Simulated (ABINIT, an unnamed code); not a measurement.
# KTaO3 (Pm-3m): response to strain, field and displacements, part 3 of 4

Aim: elastic and dielectric response of KTaO3 (Pm-3m).

ABINIT 10.8.3; DFT LDA, scalar-relativistic, plane waves, PseudoDojo norm-conserving pseudopotentials.

So far, mean static dielectric tensor (ions relaxed, fixed cell): step 7 (modes with the sum rule) 148.

**8. The same in the unnamed code**

The same cell, potentials and cutoff go through another code, on another k mesh. Its k mesh is centred on Γ.

This step: DFT LDA, scalar-relativistic, plane waves, PseudoDojo norm-conserving pseudopotentials (unnamed code).

Input file input.yaml:

```yaml
crystal:
  lattice:
    - [3.9387513968, 0.0, 0.0]
    - [0.0, 3.9387513968, 0.0]
    - [0.0, 0.0, 3.9387513968]
  atoms:
    - { symbol: K, position: [0.5, 0.5, 0.5] }
    - { symbol: Ta, position: [0.0, 0.0, 0.0] }
    - { symbol: O, position: [0.5, 0.0, 0.0] }
    - { symbol: O, position: [0.0, 0.5, 0.0] }
    - { symbol: O, position: [0.0, 0.0, 0.5] }
kpoints:
  mp_grid: { grid: [6, 6, 6] }
hamiltonian:
  xc: lda
  pseudopotentials: { kind: nc, accuracy: standard }
scf:
  occupations: { method: fixed }
output:
  eigenvalues: true
basis:
  ecutwfc: 1197.301
phonons:
  method: dfpt
  dielectric: true
  rigid_motions: translations
```

The run is started by

```console
dft run input.yaml --threads 16 --pin off --max-ram 32768MiB --backend cpu --events-out ev --progress --plain --runs-dir out
```

Output:

```text
Engine: dft, aarch64-unknown-linux-gnu
Pseudopotentials: kind: nc
Pseudopotential: K, nc, valence charge 9, recommended cutoff 979.609905 eV (normal), K.nc.paw (PseudoDojo's, or run here from an input of PseudoDojo's; its table is named by hamiltonian.pseudopotentials.accuracy)
Pseudopotential: Ta, nc, valence charge 13, recommended cutoff 789.130201 eV (normal), Ta.nc.paw (PseudoDojo's, or run here from an input of PseudoDojo's; its table is named by hamiltonian.pseudopotentials.accuracy)
Pseudopotential: O, nc, valence charge 6, recommended cutoff 1142.878222 eV (normal), O.nc.paw (PseudoDojo's, or run here from an input of PseudoDojo's; its table is named by hamiltonian.pseudopotentials.accuracy)
Functional definition: SPW92
  exchange = slater_x
  correlation = pw_c
Crystal: 5 atoms, lattice volume = 61.105 Å³
Basis set: ecut = 1197.301 eV, 5743 PW (Γ), exchange–correlation on 90×90×90 points (8 copies of the dense FFT grid, shifted against one another)
Bands: 25, of which v1, the nominal top of the filled ones, is band 20 counted from 1 (19 counted from 0)
Symmetry: 48 space group operations
k-points: 80 of 216 (irreducible under 2 space group operations, time reversal used)
Non-local potential: K, projectors of the file, l = 0: 2, l = 1: 2, l = 2: 2
Non-local potential: Ta, projectors of the file, l = 0: 2, l = 1: 2, l = 2: 2, l = 3: 2
Non-local potential: O, projectors of the file, l = 0: 2, l = 1: 2, l = 2: 1
Initial density: superposition of atomic densities (chi_scale 0.1, normalization cell, long waves kept (reshape's long-wave potential 0.00 eV rms))
Initial wavefunctions: pseudopotential atomic-orbital guess
Functional: x = slater, c = lda
SCF iter   1: F=—  HF=-3943.470243 eV  |F-HF|=—  |Δ(HF+E_count)|=         —  Δρ=5.93e-2  dr2=2.01e0  ethr=3.10e-3  ⟨swp⟩=5.9  Hψ=9185  notcnv=0  defer=179
preconditioner: auto → Resta (q_TF=auto, 2.542 Å⁻¹)  ε∞=4.4  [insulator: Δε(μ)=2.744 eV  Ē_g=14.008 eV  n_scr=18 (ndim 8)  ℏωp=26.0 eV  f_vac=0.000  ε∞_Penn≈4.4]
SCF iter   2: F=—  HF=-3942.852014 eV  |F-HF|=—  |Δ(HF+E_count)|=   6.18e-1  Δρ=3.17e-2  dr2=5.09e-1  ethr=3.10e-3  ⟨swp⟩=2.9  Hψ=3960  notcnv=0  defer=199
SCF iter   3: F=—  HF=-3942.668473 eV  |F-HF|=—  |Δ(HF+E_count)|=   1.84e-1  Δρ=1.50e-2  dr2=1.19e-1  ethr=1.27e-3  ⟨swp⟩=2.7  Hψ=3542  notcnv=0  defer=224
SCF iter   4: F=—  HF=-3942.640086 eV  |F-HF|=—  |Δ(HF+E_count)|=   2.84e-2  Δρ=3.96e-3  dr2=6.42e-3  ethr=2.96e-4  ⟨swp⟩=3.1  Hψ=3589  notcnv=0  defer=228
SCF iter   5: F=—  HF=-3942.638507 eV  |F-HF|=—  |Δ(HF+E_count)|=   1.58e-3  Δρ=7.55e-4  dr2=2.36e-4  ethr=1.61e-5  ⟨swp⟩=2.5  Hψ=3884  notcnv=0  defer=229
SCF iter   6: F=—  HF=-3942.638454 eV  |F-HF|=—  |Δ(HF+E_count)|=   5.39e-5  Δρ=1.71e-4  dr2=1.24e-5  ethr=5.90e-7  ⟨swp⟩=2.1  Hψ=3306  notcnv=0  defer=223
SCF iter   7: F=—  HF=-3942.638452 eV  |F-HF|=—  |Δ(HF+E_count)|=   1.33e-6  Δρ=3.19e-5  dr2=2.85e-7  ethr=3.10e-8  ⟨swp⟩=2.0  Hψ=3564  notcnv=0  defer=221
SCF iter   8: F=—  HF=-3942.638398 eV  |F-HF|=—  |Δ(HF+E_count)|=   5.42e-5  Δρ=3.10e-6  dr2=3.49e-9  ethr=7.13e-10  ⟨swp⟩=2.0  Hψ=3538  notcnv=0  defer=207
SCF iter   9: F=-3942.638398 eV  HF=-3942.638398 eV  |F-HF|=3.59e-11  |Δ(HF+E_count)|=   1.36e-9  Δρ=4.12e-7  dr2=8.40e-11  ethr=1.00e-12  ⟨swp⟩=17.7  Hψ=20704  notcnv=0
SCF 1 converged in 9 iterations: F = -3942.638398 eV  dr2 = 8.40e-11
DFPT response loops at Γ: preconditioner auto → none (the input reference at scf.mixing.eps_inf says where Resta's filter doesn't serve); β = 0.50; Broyden in place of MSR1
── the response to a field inside a basis, on 8×8×8 k-points: an SCF that follows is theirs, and a resumed run solves both again ──
Bands: 21, of which v1, the nominal top of the filled ones, is band 20 counted from 1 (19 counted from 0)
k-points: 20 of 512
Initial density: handed on by an earlier stage of this run
Initial wavefunctions: pseudopotential atomic-orbital guess (no wavefunctions were taken with the density)
Eigensolver: Dense (20 Hₖ)
SCF iter   1: F=—  HF=-3942.628553 eV  |F-HF|=—  |Δ(HF+E_count)|=         —  Δρ=1.66e-4  dr2=3.51e-6  ethr=1.00e-1
preconditioner: auto → Resta (q_TF=auto, 2.542 Å⁻¹)  ε∞=5.8  [insulator: Δε(μ)=2.455 eV  Ē_g=12.315 eV  n_scr=18 (ndim 8)  ℏωp=26.9 eV  f_vac=0.007  ε∞_Penn≈5.8]
SCF iter   2: F=—  HF=-3942.628553 eV  |F-HF|=—  |Δ(HF+E_count)|=   7.05e-7  Δρ=8.45e-5  dr2=5.23e-7  ethr=8.77e-9
SCF iter   3: F=—  HF=-3942.628554 eV  |F-HF|=—  |Δ(HF+E_count)|=   3.65e-7  Δρ=3.11e-5  dr2=1.01e-7  ethr=1.31e-9
SCF iter   4: F=-3942.628554 eV  HF=-3942.628554 eV  |F-HF|=2.07e-10  |Δ(HF+E_count)|=   5.30e-8  Δρ=1.59e-6  dr2=4.54e-10  ethr=2.53e-10
SCF 1 converged in 4 iterations: F = -3942.628554 eV  dr2 = 4.54e-10
DFPT response loops at Γ: mixed as the last ones told, above
WARN: field response: ε∞ stands inside a basis, on 8×8×8 points; the force constants stand on the 6×6×6 k-mesh, whose period is 13.67 times the interband length at k = (0.0000, 0.0000, 0.0000), direct gap 2.789 eV, under 14: take them and everything formed from them as unconverged, and compare with a denser kpoints.mp_grid
SCF converged after 9 iterations
Free energy (F): -3942.638398 eV
Harris-Foulkes:  -3942.638398 eV  (|F-HF|=3.59e-11)
Internal energy: -3942.638398 eV  (E = F + TS)
E sigma→0 (E₀):  -3942.638398 eV
Fermi energy:    8.895899 eV
--- Per-component energies (eV) ---
  E_band       = -243.709334
  E_kinetic    = 1652.978554
  E_local      = -2604.931855  (includes V_loc(G=0)·N_el)
  E_nonlocal   = 19.443827
  E_hartree    = 755.192825
  E_xc         = -908.492580
  E_vxc        = -821.585707  (∫ρ·V_xc dr)
  E_ewald      = -2856.829169
  E_smearing   = -0.000000  (= −TS)
  E_closure    = 0.000000  (closes the sum)
  Σ components = -3942.638398   (vs F -3942.638398, Δ=0.00e0)
--- Band table (eV; the first three rows and the last of 80) ---
  k-point 0: bands = [... 16 lower, 7.7683, 8.2728, 8.2728, 8.2728, 11.0613, 11.0613, 11.0613, 15.6114, ... 1 higher]
  k-point 1: bands = [... 16 lower, 7.5605, 7.6289, 8.1540, 8.1540, 11.1053, 11.9133, 11.9133, 16.0883, ... 1 higher]
  k-point 2: bands = [... 16 lower, 6.8783, 7.3698, 8.0653, 8.0653, 11.1967, 13.3829, 13.3829, 16.1949, ... 1 higher]
  k-point 79: bands = [... 16 lower, 4.8684, 8.8959, 8.8959, 8.8959, 15.6823, 15.6823, 15.6823, 17.7632, ... 1 higher]
--- Phonons (Γ-DFPT): 4 representative perturbations + reference, on 80 of 216 k-points (Σ response iterations 13) ---
  k mesh reduced under 2 symmetry operations, with k and −k counted as one. Each operation leaves every solved perturbation unchanged. A smaller set is not considered because the run solves the response to a homogeneous field
  ASR residual: 7.693e-4 → 0.000e0 eV/Å²; symmetrization residual: 4.727e-6 eV/Å²
  ASR residual per site (eV/Å²): 3.77e-5 7.69e-4 1.99e-4 1.99e-4 1.99e-4
  Γ frequencies (cm⁻¹): 0.00 0.00 0.00 91.40 91.40 91.40 184.36 184.36 184.36 249.05 249.05 249.05 555.30 555.30 555.30
  ε∞ (high-frequency dielectric tensor):
        5.371699    -0.000000     0.000000
       -0.000000     5.371699     0.000000
        0.000000     0.000000     5.371699
  ε⁰ (static dielectric tensor: ions relaxed, cell fixed):
      202.577065    -0.000000    -0.000000
       -0.000000   202.577065    -0.000000
       -0.000000    -0.000000   202.577065
  ε⁰ − ε∞ (ionic part):
      197.205366    -0.000000    -0.000000
       -0.000000   197.205366    -0.000000
       -0.000000    -0.000000   197.205366
  softest optical mode at Γ: 91.40 cm⁻¹; the repairs (sum rule, projections) moved no ω² at Γ by more than (2.14 cm⁻¹)²
  Born effective charges Z* (e; rows j = field, columns β = displacement):
    site 0:
         1.15372    0.00000    0.00000
        -0.00000    1.15372    0.00000
         0.00000    0.00000    1.15372
    site 1:
         8.66047    0.00000    0.00000
         0.00000    8.66047    0.00000
         0.00000    0.00000    8.66047
    site 2:
        -6.43894   -0.00000   -0.00000
        -0.00000   -1.68762    0.00000
         0.00000   -0.00000   -1.68762
    site 3:
        -1.68762    0.00000    0.00000
         0.00000   -6.43894   -0.00000
         0.00000    0.00000   -1.68762
    site 4:
        -1.68762    0.00000    0.00000
        -0.00000   -1.68762    0.00000
        -0.00000    0.00000   -6.43894
  Z* charge neutrality: 1.863e-3 e pre-enforcement
  solved inside a basis spanned on kpoints, on 8×8×8 k-points, its susceptibility summed on 10×10×10: ε∞ is read to err by 1.6e-2, Z* by 4.0e-2 e (field_mesh: kpoints solves on kpoints); Z* is corrected for what the basis lacks
  optical modes at Γ without the LO–TO term, one row a degenerate level:
      ω (cm⁻¹)  modes    IR ((D/Å)²/amu)
         91.40      3           135.3394
        184.36      3            16.2070
        249.05      3             0.0000
        555.30      3            83.4980
  optical modes at Γ + LO–TO along q̂ = [1.0000, 0.0000, 0.0000]:
      ω (cm⁻¹)  modes    IR ((D/Å)²/amu)
         91.40      2            90.2262
        175.77      1             0.0362
        184.36      2            10.8047
        249.05      3             0.0000
        399.60      1             6.6321
        555.30      2            55.6653
        818.06      1            71.6798
  optical modes at Γ + LO–TO along q̂ = [0.0000, 1.0000, 0.0000]:
      ω (cm⁻¹)  modes    IR ((D/Å)²/amu)
         91.40      2            90.2262
        175.77      1             0.0362
        184.36      2            10.8047
        249.05      3             0.0000
        399.60      1             6.6321
        555.30      2            55.6653
        818.06      1            71.6798
  optical modes at Γ + LO–TO along q̂ = [0.0000, 0.0000, 1.0000]:
      ω (cm⁻¹)  modes    IR ((D/Å)²/amu)
         91.40      2            90.2262
        175.77      1             0.0362
        184.36      2            10.8047
        249.05      3             0.0000
        399.60      1             6.6321
        555.30      2            55.6653
        818.06      1            71.6798
```

Run time: 25 s. Hardware: 16 threads of Arm Neoverse V2, shared host; peak memory 2.7 GiB.

Numbers from this step:

```
gap on the k-mesh                                : 2.165 eV
sum-rule residual before enforcement             : 7.69e-4 eV/Å²
miss of the charge sum rule                      : 0.001863 e
estimated error of the dielectric tensor         : 0.01581
estimated error of the Born charges              : 0.03981 e
highest optical zone-centre mode (no LO-TO term) : 555.3 cm⁻¹
lowest optical zone-centre mode                  : 91.4 cm⁻¹
mean high-frequency dielectric constant          : 5.372
largest Born charge in size (third of the trace) : 8.661 e
mean static dielectric constant                  : 202.6
```

Transverse modes. Infrared lines, with heights relative to the strongest:

```
position (cm⁻¹)  label  IR intensity ((D/Å)²/amu), degenerate modes summed, relative
             91    T1u                                                           100
            184    T1u                                                            12
            249    T2u                                                           0.0
            555    T1u                                                            62
```

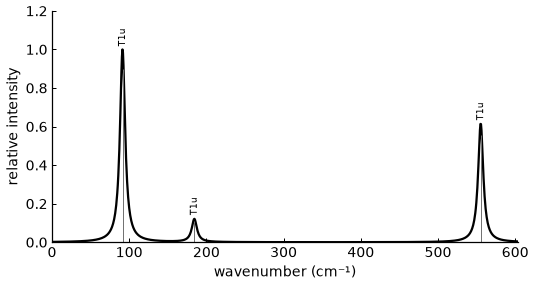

The infrared spectrum, broadened with Lorentzians of width 8 cm⁻¹; bars mark the lines.

The log warns that the force constants on this k mesh are to be taken as unconverged.

**9. Side by side: ABINIT PseudoDojo and the unnamed code, PseudoDojo**

Numbers from this step:

```yaml
root_mean_square_difference: 8.24 cm⁻¹
largest_difference: 15.8 cm⁻¹
```

Optical modes, paired by symmetry label. Frequencies side by side, by row:

```
q (reciprocal lattice)  mode  ABINIT PseudoDojo (cm⁻¹)  unnamed, PseudoDojo (cm⁻¹)
                 0 0 0     4                     107.2                       91.4
                 0 0 0     5                     107.2                       91.4
                 0 0 0     6                     107.2                       91.4
                 0 0 0     7                     184.9                      184.4
                 0 0 0     8                     184.9                      184.4
                 0 0 0     9                     184.9                      184.4
                 0 0 0    10                     253.7                      249.1
                 0 0 0    11                     253.7                      249.1
                 0 0 0    12                     253.7                      249.1
                 0 0 0    13                     555.7                      555.3
                 0 0 0    14                     555.7                      555.3
                 0 0 0    15                     555.7                      555.3
```

The two runs side by side. Further quantities:

```
                                                                               quantity  ABINIT PseudoDojo  unnamed, PseudoDojo
                                                                                mean ε∞              5.336               5.372
largest Born charge in size (e; the first before, the second after the charge sum rule)              8.629               8.661
                                                       summed IR intensity ((D/Å)²/amu)              232.9                 235
```

At the zone centre the largest difference (acoustic modes at Γ apart) is 3 % of the highest mode, but 15 % of the mode at 107 cm⁻¹ on which it sits.

(Part 3 of 4 ends here.)

[Host names and launcher messages were left out of these logs when they were recorded.]

[Logs are printed without paths, hosts, clocks, repeated set-up lines and the standing remarks that a program may print on its own settings, such as how far it seeks lower states.]

[Hosts, paths, dates, database ids (printed as entryN), source tags and the programs' standing remarks are cut or masked in the printed files.]
